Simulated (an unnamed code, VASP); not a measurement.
## Cross-check of BP between VASP and the unnamed code

One calculation is typed for both programs; each brings its own data sets and cutoff. How far apart do they land?

Calculated with the unnamed code; plane waves, with VASP 6.6.1 beside it; zone-centre phonons at r2SCAN.

### Step 1. The starting structure

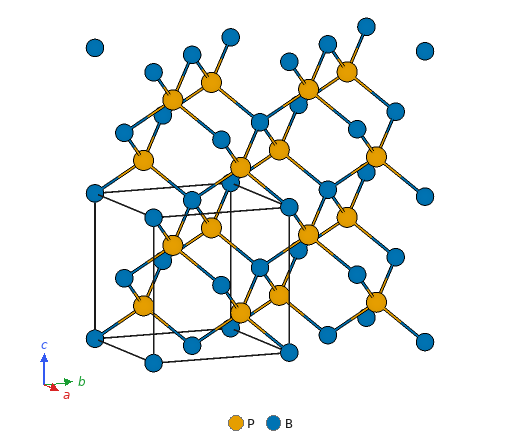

The starting structure, seen slightly off an axis (phosphorus orange, boron blue). 1×2×2 cells are drawn. This picture shows the conventional cell, with its axes. Bonds to atoms that aren't drawn are left out. Some periodic images of atoms are drawn too.

Coordinates:

```xyz
2
Lattice="0.0000 2.2662 2.2662 2.2662 0.0000 2.2662 2.2662 2.2662 0.0000" Properties=species:S:1:pos:R:3 pbc="T T T"
P     3.3994    3.3994    3.3994
B     0.0000    0.0000    0.0000
```

### Step 2. VASP: zone-centre phonons, r2SCAN

Second derivatives magnify differences that forces hide, and they need a tight electronic threshold.

Lines of VASP's logs that name or quote its potential files are left out.

INCAR reads:

```
SYSTEM = BP
PREC = Accurate
ENCUT = 450
EDIFF = 1E-08
NELM = 100
ISMEAR = 0
SIGMA = 0.03
LREAL = .FALSE.
ALGO = Normal
METAGGA = R2SCAN
LASPH = .TRUE.
NBANDS = 10
LORBIT = 11
LWAVE = .FALSE.
LCHARG = .FALSE.
KPAR = 2
IBRION = 6
NFREE = 2
POTIM = 0.015
NSW = 1
ISIF = 2
```

POSCAR reads:

```
BP
1.0
    0.0000000000      2.2662428441      2.2662428441
    2.2662428441      0.0000000000      2.2662428441
    2.2662428441      2.2662428441      0.0000000000
P B
1 1
Direct
    0.7500000000      0.7500000000      0.7500000000
    0.0000000000      0.0000000000      0.0000000000
```

KPOINTS reads:

```
Automatic mesh
0
Gamma
8 8 8
0 0 0
```

PAW data sets: P and B (PBE family, release 64).

The run is started by

```sh
$ mpirun -np 2 vasp_std
```

Numbers of over 12 decimals in the logs are rounded to 6 here.

Output:

```text
[banner, memory and clock lines left out]
running    2 mpi-ranks, on    1 nodes
 distrk:  each k-point on    1 cores,    2 groups
 distr:  one band on    1 cores,    1 groups

 POSCAR found type information on POSCAR P B
 POSCAR found :  2 types and       2 ions
|                                                                             |
|               ----> ADVICE to this user running VASP <----                  |
|                                                                             |
|     You enforced a specific xc type in the INCAR file but a different       |
|     [... a line on the potential file left out ...]
|     I HOPE YOU KNOW WHAT YOU ARE DOING!                                     |
|                                                                             |

 LDA part: xc-table for (None), standard interpolation
 POSCAR, INCAR and KPOINTS ok, starting setup
 FFT: planning ... GRIDC
 FFT: planning ... GRID_SOFT
 FFT: planning ... GRID
 WAVECAR not read
 entering main loop
       N       E                     dE             d eps       ncg     rms          rms(c)
DAV:   1     0.158523074543E+01    0.15852E+01   -0.38172E+03   588   0.660E+02
DAV:   2    -0.187718223708E+02   -0.20357E+02   -0.19621E+02   818   0.106E+02
DAV:   3    -0.191762117564E+02   -0.40439E+00   -0.40400E+00   700   0.144E+01
DAV:   4    -0.191775404960E+02   -0.13287E-02   -0.13287E-02   716   0.976E-01
DAV:   5    -0.191775472280E+02   -0.67319E-05   -0.67318E-05   712   0.644E-02    0.797E+00
DAV:   6    -0.173590833600E+02    0.18185E+01   -0.10832E+00   706   0.585E+00    0.483E+00
DAV:   7    -0.173109371042E+02    0.48146E-01   -0.22168E-01   724   0.269E+00    0.142E+00
DAV:   8    -0.173078942944E+02    0.30428E-02   -0.17938E-02   730   0.103E+00    0.176E-01
DAV:   9    -0.173082053441E+02   -0.31105E-03   -0.66426E-04   682   0.206E-01    0.699E-02
DAV:  10    -0.173082762994E+02   -0.70955E-04   -0.77932E-05   698   0.729E-02    0.215E-02
DAV:  11    -0.173082767769E+02   -0.47752E-06   -0.41882E-06   762   0.152E-02    0.145E-02
DAV:  12    -0.173082776876E+02   -0.91064E-06   -0.31058E-07   678   0.417E-03    0.139E-03
DAV:  13    -0.173082777155E+02   -0.27928E-07   -0.72685E-08   720   0.138E-03    0.122E-03
DAV:  14    -0.173082776902E+02    0.25346E-07   -0.29029E-09   340   0.385E-04    0.109E-04
DAV:  15    -0.173082776766E+02    0.13597E-07   -0.26331E-10   320   0.122E-04    0.176E-04
DAV:  16    -0.173082776823E+02   -0.57435E-08   -0.33118E-11   318   0.441E-05
   1 F= -.17308278E+02 E0= -.17308278E+02  d E =-.302184E-20
[...]
2 F= -.17306047E+02 E0= -.17306047E+02  d E =-.120884E-18
[...]
3 F= -.17306047E+02 E0= -.17306047E+02  d E =-.121372E-18
[...]
4 F= -.17306047E+02 E0= -.17306047E+02  d E =-.121322E-18
 Finite differences progress:
  Degree of freedom:   2/  2
  Displacement:        1/  2
  Total:               3/  4
 bond charge predicted
       N       E                     dE             d eps       ncg     rms          rms(c)
DAV:   1    -0.173057640502E+02    0.28338E-03   -0.50187E-01  1920   0.486E+00    0.262E-01
DAV:   2    -0.173062025209E+02   -0.43847E-03   -0.62678E-03  2358   0.604E-01    0.109E-01
DAV:   3    -0.173060325296E+02    0.16999E-03   -0.58396E-04  2206   0.161E-01    0.253E-02
DAV:   4    -0.173060446633E+02   -0.12134E-04   -0.54862E-05  2228   0.593E-02    0.901E-03
DAV:   5    -0.173060475320E+02   -0.28687E-05   -0.36958E-06  2132   0.167E-02    0.244E-03
DAV:   6    -0.173060474658E+02    0.66205E-07   -0.16495E-07  2336   0.289E-03    0.100E-03
DAV:   7    -0.173060474419E+02    0.23936E-07   -0.12053E-08  1662   0.931E-04    0.293E-04
DAV:   8    -0.173060474348E+02    0.70751E-08   -0.59333E-10  1068   0.209E-04
   5 F= -.17306047E+02 E0= -.17306047E+02  d E =-.121138E-18
 Finite differences progress:
  Degree of freedom:   2/  2
  Displacement:        2/  2
  Total:               4/  4
```

Hardware: 2 MPI ranks of AMD EPYC 9R14 (Zen 4), shared host.

From OUTCAR (step 2):

```text
ion  position               nearest neighbor table
   1  0.750  0.750  0.750-   2 1.96   2 1.96   2 1.96   2 1.96
   2  0.000  0.000  0.000-   1 1.96   1 1.96   1 1.96   1 1.96

  LATTYP: Found a face centered cubic cell.
 ALAT       =     4.5324856882

 Subroutine GETGRP returns: Found 24 space group operations
 (whereof 24 operations were pure point group operations)

The static configuration has the point symmetry T_d .

 Found     29 irreducible k-points:

   k-points           NKPTS =     29   k-points in BZ     NKDIM =     29   number of bands    NBANDS=     10

   dimension x,y,z NGX =    24 NGY =   24 NGZ =   24
   dimension x,y,z NGXF=    48 NGYF=   48 NGZF=   48

   ENCUT  =  450.0 eV  33.07 Ry    5.75 a.u.   5.54  5.54  5.54*2*pi/ulx,y,z

   NELECT =       8.0000    total number of electrons

 k-points in reciprocal lattice and weights: Automatic mesh
   0.00000000  0.00000000  0.00000000       0.002
   0.12500000  0.00000000  0.00000000       0.016
   0.25000000  0.00000000  0.00000000       0.016
   0.37500000  0.00000000  0.00000000       0.016
   0.50000000  0.00000000  0.00000000       0.008
   0.12500000  0.12500000  0.00000000       0.012
   0.25000000  0.12500000  0.00000000       0.047
   0.37500000  0.12500000  0.00000000       0.047
   0.50000000  0.12500000  0.00000000       0.047
[...]
-0.37500000  0.50000000  0.12500000       0.023
  -0.25000000  0.50000000  0.25000000       0.012

 average (electrostatic) potential at core
       1 -84.2734       2 -26.0216

 E-fermi :   7.7305

 k-point     1 :       0.0000    0.0000    0.0000
  band No.  band energies     occupation
      1      -8.8604      2.00000
      2       7.3098      2.00000
      3       7.4348      2.00000
      4       7.5575      2.00000
      5      10.9965      0.00000
      6      11.0770      0.00000
      7      11.1605      0.00000
      8      15.5017      0.00000
      9      19.8648      0.00000
    ...

 k-point     2 :       0.1250    0.0000    0.0000
  band No.  band energies     occupation
      1      -8.5639      2.00000
      2       5.4278      2.00000
      3       6.9389      2.00000
      4       7.0815      2.00000
      5      11.6464      0.00000
      6      11.6822      0.00000
      7      11.7813      0.00000
      8      16.3159      0.00000
      9      19.1733      0.00000
    ...

 k-point     3 :       0.2500    0.0000    0.0000
  band No.  band energies     occupation
      1      -7.6936      2.00000
      2       2.2915      2.00000
      3       6.2009      2.00000
      4       6.3307      2.00000
      5      11.8149      0.00000
      6      12.4728      0.00000
      7      12.6151      0.00000
      8      17.8542      0.00000
      9      18.9053      0.00000
    ...

  Total        0.0015091      0.0053350      0.0053350      0.0000000      0.1034831      0.0000000
  in kB        0.1038649      0.3671916      0.3671916      0.0000000      7.1224680      0.0000000
  external PRESSURE =       0.2794160 kB  Pullay stress =       0.0000000 kB

  energy-cutoff  :      450.00
  volume of cell :       23.28
      direct lattice vectors                 reciprocal lattice vectors
     0.000000000  2.266242844  2.266242844    -0.220629489  0.220629489  0.220629489
     2.266242844  0.000000000  2.266242844     0.220629489 -0.220629489  0.220629489
     2.266242844  2.266242844  0.000000000     0.220629489  0.220629489 -0.220629489

 POSITION                                       TOTAL-FORCE (eV/Angst)
 -----------------------------------------------------------------------------------
      3.39936      3.39936      3.39936        -0.297329      0.000000      0.000000
     -0.01500      0.00000      0.00000         0.297329      0.000000      0.000000
 -----------------------------------------------------------------------------------
    total drift:                                0.000019     -0.000000     -0.000000

  FREE ENERGIE OF THE ION-ELECTRON SYSTEM (eV)
  ---------------------------------------------------
  free  energy   TOTEN  =       -17.3060474348 eV

  energy  without entropy=      -17.3060474348  energy(sigma->0) =      -17.30604743

 Eigenvectors and eigenvalues of the dynamical matrix
 ----------------------------------------------------

   1 f  =   24.587472 THz   154.487641 2PiTHz  820.149773 cm-1   101.685566 meV
             X         Y         Z           dx          dy          dz
      3.399364  3.399364  3.399364    -0.507607    0.032750    0.000000
      0.000000  0.000000  0.000000     0.859180   -0.055432    0.000000

   2 f  =   24.587472 THz   154.487641 2PiTHz  820.149773 cm-1   101.685566 meV
             X         Y         Z           dx          dy          dz
      3.399364  3.399364  3.399364     0.000000    0.000000   -0.508662
      0.000000  0.000000  0.000000     0.000000    0.000000    0.860966

   3 f  =   24.587472 THz   154.487641 2PiTHz  820.149773 cm-1   101.685566 meV
             X         Y         Z           dx          dy          dz
      3.399364  3.399364  3.399364    -0.032750   -0.507607    0.000000
      0.000000  0.000000  0.000000     0.055432    0.859180    0.000000

   4 f/i=    0.000226 THz     0.001417 2PiTHz    0.007524 cm-1     0.000933 meV
             X         Y         Z           dx          dy          dz
      3.399364  3.399364  3.399364    -0.269967   -0.817545    0.000000
      0.000000  0.000000  0.000000    -0.159498   -0.483009    0.000000

   5 f/i=    0.000226 THz     0.001417 2PiTHz    0.007524 cm-1     0.000933 meV
             X         Y         Z           dx          dy          dz
      3.399364  3.399364  3.399364     0.000000    0.000000    0.860966
      0.000000  0.000000  0.000000     0.000000    0.000000    0.508662

   6 f/i=    0.000226 THz     0.001417 2PiTHz    0.007524 cm-1     0.000933 meV
             X         Y         Z           dx          dy          dz
      3.399364  3.399364  3.399364     0.817545   -0.269967    0.000000
      0.000000  0.000000  0.000000     0.483009   -0.159498    0.000000

 ELASTIC MODULI CONTR FROM IONIC RELAXATION (kBar)
 Direction    XX          YY          ZZ          XY          YZ          ZX
 --------------------------------------------------------------------------------
 XX          -0.0000     -0.0000     -0.0000     -0.0000      0.0000      0.0000
 YY          -0.0000     -0.0000     -0.0000     -0.0000     -0.0000      0.0000
 ZZ          -0.0000     -0.0000     -0.0000      0.0000     -0.0000      0.0000
 XY          -0.0000     -0.0000      0.0000   -165.1437      0.0000      0.0000
 YZ           0.0000     -0.0000     -0.0000      0.0000   -165.1437      0.0000
 ZX           0.0000      0.0000      0.0000      0.0000      0.0000   -165.1437
 --------------------------------------------------------------------------------

 total charge
# of ion       s       p       d       tot
------------------------------------------
    1        0.986   1.590   0.000   2.576
    2        0.680   1.273   0.000   1.953
--------------------------------------------------
tot          1.666   2.864   0.000   4.529

[... 3 further parts left out ...]
```

CONTCAR:

```
BP
   1.00000000000000
     0.0000000000000000    2.2662428441000002    2.2662428441000002
     2.2662428441000002    0.0000000000000000    2.2662428441000002
     2.2662428441000002    2.2662428441000002    0.0000000000000000
  P               B
     1     1
Direct
     0.7500000000000000    0.7500000000000000    0.7500000000000000
     0.0033094423307395   -0.0033094423307395   -0.0033094423307395
```

### Step 3. The unnamed code: zone-centre phonons, r2SCAN

The unnamed code runs on its default PAW (the set named soft_2) files.

The same cell, functional, mesh and smearing now go to the unnamed code, which takes its cutoff from its data sets.

input.yaml reads:

```yaml
crystal:
  lattice:
    - [0.0, 2.2662428441, 2.2662428441]
    - [2.2662428441, 0.0, 2.2662428441]
    - [2.2662428441, 2.2662428441, 0.0]
  atoms:
    - { symbol: P, position: [0.75, 0.75, 0.75] }
    - { symbol: B, position: [0.0, 0.0, 0.0] }
hamiltonian:
  xc: r2scan
  pseudopotentials: { kind: paw }
kpoints:
  mp_grid: { grid: [8, 8, 8] }
scf:
  occupations: { method: gaussian, width: 0.03 }
phonons:
  method: dfpt
  qpoints: [[0, 0, 0]]
```

The run is started by

```sh
$ dft run input.yaml --threads 4 --pin off --max-ram 9216MiB --backend cpu --events-out ev --progress --plain --runs-dir out
```

Output:

```text
Engine: dft, aarch64-unknown-linux-gnu
Pseudopotentials: kind: paw
Pseudopotential: P, paw, valence charge 5, recommended cutoff 500 eV (meta_gga), P.paw
Pseudopotential: B, paw, valence charge 3, recommended cutoff 500 eV (meta_gga), B.paw
Functional definition: r2SCAN
  parameter k0 = 0.174
  parameter k1 = 0.065
  parameter a1 = 4.9479
  exchange = r2scan_x(k0 = k0, k1 = k1, a1 = a1)
  correlation = r2scan_c
Crystal: 2 atoms, lattice volume = 23.278 Å³
Basis set: ecut = 500 eV, 609 PW (Γ), exchange–correlation on 120×120×120 points (125 copies of the dense FFT grid, shifted against one another)
Bands: 8, of which v1, the nominal top of the filled ones, is band 4 counted from 1 (3 counted from 0)
Symmetry: 24 space group operations
k-points: 95 of 512 (irreducible under 4 space group operations, time reversal used)
Non-local potential: P, projectors of the file, l = 0: 2, l = 1: 2, l = 2: 2
Non-local potential: B, projectors of the file, l = 0: 2, l = 1: 2, l = 2: 1
PAW form: soft (Blöchl's): semilocal exchange-correlation on the pseudo side does not see the compensation charge
PAW frozen core: P, regenerated for the run's functional (the file was generated under x = pbe(κ = 0.804, μ = 0.219515), c = pbe(β = 0.066725))
PAW frozen core: B, regenerated for the run's functional (the file was generated under x = pbe(κ = 0.804, μ = 0.219515), c = pbe(β = 0.066725))
PAW one-centre angular grid: P, 302 points (default); XC on 160 Gauss nodes
PAW one-centre angular grid: B, 302 points (default); XC on 160 Gauss nodes
Initial density: superposition of atomic densities (neutral atoms: chi_scale 0, normalization atom), corrected by the library's trained network
Initial wavefunctions: pseudopotential atomic-orbital guess
Functional: x = r2scan, c = r2scan; τ floored in thin density (d = 2e-4 eV/Å³)
SCF iter   1: F=—  HF=-916.648989 eV  |F-HF|=—  |Δ(HF+E_count)|=         —  Δρ=4.40e-3  dr2=2.24e-3  dr2_τ=1.32e-1  ethr=1.77e-3  ⟨swp⟩=6.1  Hψ=7191  notcnv=0
preconditioner: auto → none  [insulator: Δε(μ)=1.398 eV  Ē_g=13.640 eV  σ=0.030 eV  W_gap=1.00  n_scr=0 (ndim 8)  ℏωp=21.8 eV  f_vac=0.000  D(μ)=0.00/eV (n_scr^D=0)  ε∞_Penn≈3.5]
SCF iter   2: F=—  HF=-916.685120 eV  |F-HF|=—  |Δ(HF+E_count)|=   3.61e-2  Δρ=2.94e-3  dr2=9.36e-4  dr2_τ=3.89e-5  ethr=2.81e-5  ⟨swp⟩=2.9  Hψ=2462  notcnv=0
SCF iter   3: F=—  HF=-916.685271 eV  |F-HF|=—  |Δ(HF+E_count)|=   1.51e-4  Δρ=9.75e-4  dr2=2.46e-4  dr2_τ=1.70e-5  ethr=1.17e-5  ⟨swp⟩=2.8  Hψ=1296  notcnv=0
SCF iter   4: F=—  HF=-916.685209 eV  |F-HF|=—  |Δ(HF+E_count)|=   6.21e-5  Δρ=2.93e-4  dr2=1.09e-5  dr2_τ=7.12e-7  ethr=3.07e-6  ⟨swp⟩=2.2  Hψ=1113  notcnv=0
SCF iter   5: F=—  HF=-916.685210 eV  |F-HF|=—  |Δ(HF+E_count)|=   9.40e-7  Δρ=4.89e-5  dr2=2.49e-7  dr2_τ=2.71e-8  ethr=1.37e-7  ⟨swp⟩=2.2  Hψ=1131  notcnv=0
SCF iter   6: F=—  HF=-916.685210 eV  |F-HF|=—  |Δ(HF+E_count)|=   4.50e-7  Δρ=7.58e-6  dr2=5.76e-9  dr2_τ=4.90e-10  ethr=3.12e-9  ⟨swp⟩=2.0  Hψ=1132  notcnv=0
SCF iter   7: F=—  HF=-916.685210 eV  |F-HF|=—  |Δ(HF+E_count)|=   5.74e-9  Δρ=2.92e-6  dr2=9.41e-10  dr2_τ=3.76e-11  ethr=7.19e-11  ⟨swp⟩=2.0  Hψ=1140  notcnv=0
SCF iter   8: F=—  HF=-916.685210 eV  |F-HF|=—  |Δ(HF+E_count)|=  5.63e-10  Δρ=5.50e-7  dr2=3.53e-11  dr2_τ=1.15e-12  ethr=1.18e-11  ⟨swp⟩=2.0  Hψ=1140  notcnv=0
SCF iter   9: F=-916.685210 eV  HF=-916.685210 eV  |F-HF|=4.55e-13  |Δ(HF+E_count)|=  1.55e-11  Δρ=6.67e-8  dr2=5.43e-13  dr2_τ=1.77e-14  ethr=1.00e-12  ⟨swp⟩=6.9  Hψ=4313  notcnv=0
SCF 1 converged in 9 iterations: F = -916.685210 eV  dr2 = 5.43e-13
  greatest PAW one-centre occupation: 0.773 electrons in one spin orbital (limit 2), on the P atom at site 0 (counted from 0), in its partial waves of l = 0
DFPT response loops at Γ: preconditioner auto → none (the input reference at scf.mixing.eps_inf says where Resta's filter doesn't serve); β = 0.50; Broyden in place of MSR1
SCF converged after 9 iterations
Free energy (F): -916.685210 eV
Harris-Foulkes:  -916.685210 eV  (|F-HF|=4.55e-13)
Internal energy: -916.685210 eV  (E = F + TS)
E sigma→0 (E₀):  -916.685210 eV
Fermi energy:    10.006276 eV
--- Per-component energies (eV) ---
  E_band       = 19.370518
  E_kinetic    = 121.639814
  E_local      = -66.574826  (includes V_loc(G=0)·N_el)
  E_nonlocal   = 44.177724
  E_hartree    = 17.010264
  E_xc         = -91.149352
  E_vxc        = -108.202169  (∫ρ·V_xc dr)
  E_paw        = -655.840696  (= ΣΔE_a)
  E_vpaw       = -10.626805  (= ΣTr[D̂ρ^β])
  E_aug_tail   = -0.000001  (compensation charges beyond the density's cutoff)
  E_vtau       = 4.936253  (kinetic-family band-sum trace: ∫τ·v_τ [+ j·A + Jᵃ·Aᵃ] dr)
  E_ewald      = -285.838853
  E_core_change = -0.109284  (= ΣΔE_core)
  E_smearing   = -0.000000  (= −TS)
  E_closure    = 0.000000  (closes the sum)
  Σ components = -916.685210   (vs F -916.685210, Δ=0.00e0)
--- Band table (eV; the first three rows and the last of 95) ---
  k-point 0: bands = ["-7.0255", "9.2853", "9.2853", "9.2853", "12.8907", "12.8907", "12.8907", "17.3238"]
  k-point 1: bands = ["-6.7292", "7.3220", "8.8282", "8.8282", "13.5067", "13.5229", "13.5229", "18.1411"]
  k-point 2: bands = ["-5.8601", "4.1634", "8.0932", "8.0932", "13.6249", "14.3398", "14.3398", "19.6813"]
  k-point 94: bands = ["-1.5563", "0.6422", "3.3254", "3.5276", "15.0279", "16.4568", "17.0900", "17.1851"]
--- Phonons (Γ-DFPT): 2 representative perturbations + reference, on 95 of 512 k-points (Σ response iterations 11) ---
  k mesh reduced under 4 symmetry operations, with k and −k counted as one. Each operation leaves every solved perturbation unchanged. A smaller set is not considered because the functional reads the kinetic-energy density
  ASR residual: 3.117e-4 → 0.000e0 eV/Å²; symmetrization residual: 8.836e-7 eV/Å²
  ASR residual per site (eV/Å²): 1.83e-4 3.12e-4
  Γ frequencies (cm⁻¹): 0.00 0.00 0.00 820.89 820.89 820.89
  non-analytic LO–TO correction: not included (Born effective charges unavailable; polar crystals: no LO–TO splitting at Γ)
--- Phonons (arbitrary-q DFPT): 1 explicit q-point ---
  q = [0, 0, 0] (of the zone-centre solve; hermiticity 8.90e-8, symmetrization 1.70e-15): -0.00 0.00 0.00 820.89 820.89 820.89
  sum rule: each row above includes the acoustic sum rule's correction from the zone centre's row sums; it moved no ω² by more than (2.80 cm⁻¹)²
```

It took 4.2 s on 4 threads of Arm Neoverse V2, shared host; peak memory 0.68 GiB; 14 s of CPU time.

### Step 4. Differences

Known differences besides the PAW data sets themselves: VASP keeps PBE cores, the unnamed code makes them for the functional; the cutoff is 500 eV in the unnamed code and 450 eV in VASP; VASP uses finite displacements, the unnamed code perturbation theory. Total energies have different zeros and are not compared.

Both answers:

| quantity | unnamed code | VASP | difference |
| --- | --- | --- | --- |
| mode 4 to 6 (cm⁻¹) | 820.9 | 820.1 | +0.09 % |

### Step 5. Results

| Item | Value |
| --- | --- |
| difference in mode 4 to 6 (zone-centre phonons, r2SCAN) | 0.090 % |

The difference in mode 4 to 6 is 0.090 % (zone-centre phonons, r2SCAN), within the 3 % picked in this series as the mark of a large difference. Differences of this kind measure data sets and numerical settings, not the functional's error against experiment.

[Lines on the potential files, build, host, timing and source positions are cut from VASP's logs without a mark.]

[Logs are printed without paths, hosts, clocks, repeated set-up lines and the standing remarks that a program may print on its own settings, such as how far it seeks lower states.]

[Hosts, paths, dates, database ids (printed as entryN), source tags and the programs' standing remarks are cut or masked in the printed files.]
